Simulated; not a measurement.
**Predicting a coupling of KVF3 from a short series in U**

How does one exchange coupling of KVF3 follow the Hubbard U? One row of the series is withheld as a test of the fit.

Main program and level: unnamed code; PBEsol with U = 3.2 eV on V d; plane-wave spin-polarised DFT, collinear, PAW, exchange couplings from one run's states; PAW set soft_1.

## (1) Set-up

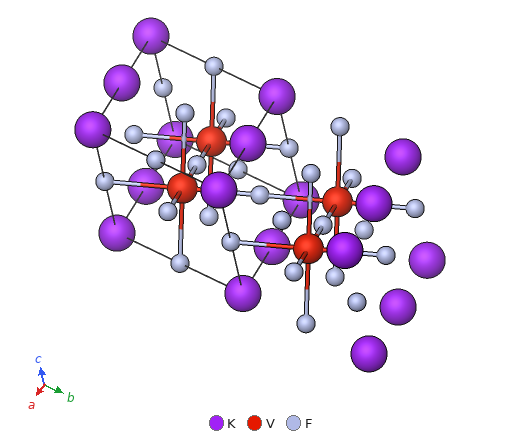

The cell as given, slightly off an axis (potassium purple, vanadium red, fluorine light blue). 1×2×1 cells are drawn. Some periodic images of atoms are drawn too.

## (2) The reference run

Contents of input.yaml:

```yaml
crystal:
  lattice:
    - [8.262, 0.0, 0.0]
    - [4.131, 4.131, 0.0]
    - [4.131, 0.0, 4.131]
  atoms:
    - { symbol: K, position: [0.0, 0.0, 0.0] }
    - { symbol: K, position: [0.5, 0.0, 0.0] }
    - { symbol: V, position: [0.75, 0.5, 0.5], spin: 2.2 }
    - { symbol: V, position: [0.25, 0.5, 0.5], spin: -2.2 }
    - { symbol: F, position: [0.0, 0.5, 0.0] }
    - { symbol: F, position: [0.5, 0.5, 0.0] }
    - { symbol: F, position: [0.5, 0.5, 0.5] }
    - { symbol: F, position: [0.0, 0.5, 0.5] }
    - { symbol: F, position: [0.0, 0.0, 0.5] }
    - { symbol: F, position: [0.5, 0.0, 0.5] }
magnetization:
  spin_polarized: true
kpoints:
  mp_grid: { grid: [4, 8, 8] }
  band_path:
    path:
      - [0.0, 0.0, 0.0]
      - [0.0, 0.5, 0.0]
      - [0.25, 0.625, 0.25]
      - [0.75, 0.75, 0.375]
      - [0.0, 0.0, 0.0]
      - [0.5, 0.5, 0.5]
      - [0.5, 0.75, 0.25]
    npoints: 11
hamiltonian:
  xc: pbesol
  hubbard:
    sites: [{ species: V, l: d, u_eff: 3.2, starting_ns: occupation_matrices }]
  pseudopotentials: { kind: paw, paw: { folder: soft_1 }, xc_functional: pbe }
scf:
  occupations: { method: fermi_dirac, width: 0.05 }
  lower_state_search: "off"
output:
  write_bands: true
  eigenstates:
    nscf_kmesh: { grid: [4, 8, 8] }
    top_band: c86
    exchange_couplings: { magnetic: [{ species: V }] }
checkpoint:
  read: ground.run
```

Run with:

```sh
dft run input.yaml --threads 4 --pin off --max-ram 8192MiB --backend cpu --events-out ev --progress --plain --runs-dir out
```

Numbers of over 12 decimals in the logs are rounded to 6 here.

What it wrote:

```text
[...]
k-point 0 ↑: bands = [... 39 lower, 2.9405, 6.7735, 6.7735, 6.7735, 9.8487, 11.1229, 11.1229, 12.4947, ... 9 higher]
  k-point 1 ↑: bands = [... 39 lower, 2.9382, 6.7760, 6.8106, 6.8106, 10.0977, 11.1292, 11.2494, 12.4584, ... 9 higher]
  k-point 2 ↑: bands = [... 39 lower, 2.9324, 6.7835, 6.8900, 6.8900, 10.7066, 11.1427, 11.4783, 12.4537, ... 9 higher]
  k-point 18 ↓: bands = [... 39 lower, 2.6618, 6.8765, 6.9091, 6.9091, 11.5578, 11.5578, 12.0273, 12.1567, ... 9 higher]
Occupation matrices written to <dir>
[key lines of the parts left out:]
SCF converged after 13 iterations
Magnetization: 0.0000 μB (43.0000 up, 43.0000 down)
Free energy (F): -13612.775832 eV
Fermi energy:    8.546299 eV
```

Run time: 3.6 min. Hardware: 4 threads of Arm Neoverse V2, shared host; peak memory 2.2 GiB.

The state is antiferromagnetic, the couplings are taken by the formula for constrained moments, and E = −Σ J_ij e_i·e_j over ordered pairs of unit vectors. The series follows the V–V pairs at 4.13 Å that are the strongest in this run. The other runs read the same saved state with another U_eff and converge it again.

## (3) The series

| U (eV) | J (meV) | mean-field temperature (K) | largest moment (μB) | cheapest rotation on the mesh | gap |
| --- | --- | --- | --- | --- | --- |
| 0 | -6.377 | 302 | 2.16 | not negative | open |
| 1.6 | ? | ? | ? | ? | ? |
| 2.4 | -3.619 | 169 | 2.21 | not negative | open |
| 3.2 | -3.118 | 146 | 2.22 | not negative | open |
| 4 | -2.721 | 127 | 2.23 | not negative | open |
| 4.8 | -2.4 | 112 | 2.24 | not negative | open |

The cheapest rotation is the lowest energy of a small turn of the moments; a negative one marks a state that is not the lowest by its couplings. Wanted: J at U = 1.6 eV.

## (4) The fit

As a first guess: antiferromagnetic exchange by virtual hops, direct or through an anion, goes as t²/(U + Δ) in its simplest form, with a hopping t and an offset Δ that U does not change. Then 1/|J| is a straight line in U: 1/|J| = a + b U.

| x = U | y = 1/\|J\| | x − x̄ | y − ȳ | fit |
| --- | --- | --- | --- | --- |
| 0 | 0.1568 | -2.88 | -0.151 | 0.1527 |
| 2.4 | 0.2763 | -0.48 | -0.0313 | 0.2818 |
| 3.2 | 0.3207 | 0.320 | 0.0131 | 0.3248 |
| 4 | 0.3675 | 1.12 | 0.0599 | 0.3679 |
| 4.8 | 0.4167 | 1.92 | 0.109 | 0.4109 |

With x̄ = 2.88 and ȳ = 0.3076, least squares gives b = Σ(x − x̄)(y − ȳ)/Σ(x − x̄)² = 0.05380 and a = ȳ − b x̄ = 0.1527. At x = 1.6 the line gives y = 0.2387, so J = -4.19 meV.

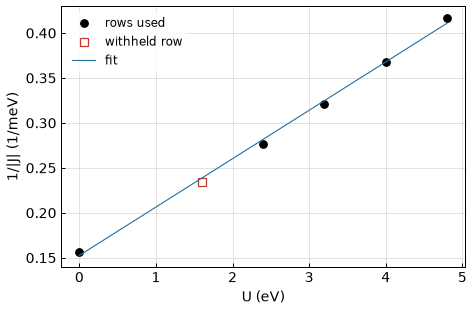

The straight-line fit, with the withheld run beside it.

## (5) Summary of results

```
J predicted by the fit                     : -4.19 meV
J of the withheld run                      : -4.27 meV
mean-field temperature of the withheld run : 200 K
largest moment of the withheld run         : 2.20 μB
its cheapest rotation and gap              : not negative, open
```

What this shows: The fit predicts -4.19 meV, and the withheld run gave -4.27 meV: a miss of 1.9 %. The line holds the rows used within 3 % of J. The ratio a/b = 2.8 eV is the offset Δ of this form, an effective number.

Caveats: Temperatures are mean-field values for classical spins, which lie above the model's own transition. Against total energies, these couplings put the other orders at 13 meV («antiferro q=(0,1/2,1/2) +−», self-consistent 12), 25 meV («antiferro q=(0,0,1/2) +−», self-consistent 25) and 37 meV («ferro +», self-consistent 37) a magnetic atom above «antiferro q=(1/2,1/2,1/2) +−» (free energies at a smearing of 0.05 eV; pairs out to 10.1 Å, the last 1 Å of which moves the sums by up to 0.0030 meV; q in fractions of the reciprocal vectors of the smallest cell). The cell is a database entry; whether it is the phase that this substance takes at low temperature was not checked, so the results belong to this structure alone. The program's own search for lower states was off in the run that this rests on.

[Logs and program files are shortened in this print: banners, set-up blocks, solver, clock and traceback lines can be left out without a mark of their own.]

[Logs are printed without paths, hosts, clocks, repeated set-up lines and the standing remarks that a program may print on its own settings, such as how far it seeks lower states.]

[Hosts, paths, dates, database ids (printed as entryN), source tags and the programs' standing remarks are cut or masked in the printed files.]

[Where a cell is said to come from a database of computed structures, the database is the Materials Project.]
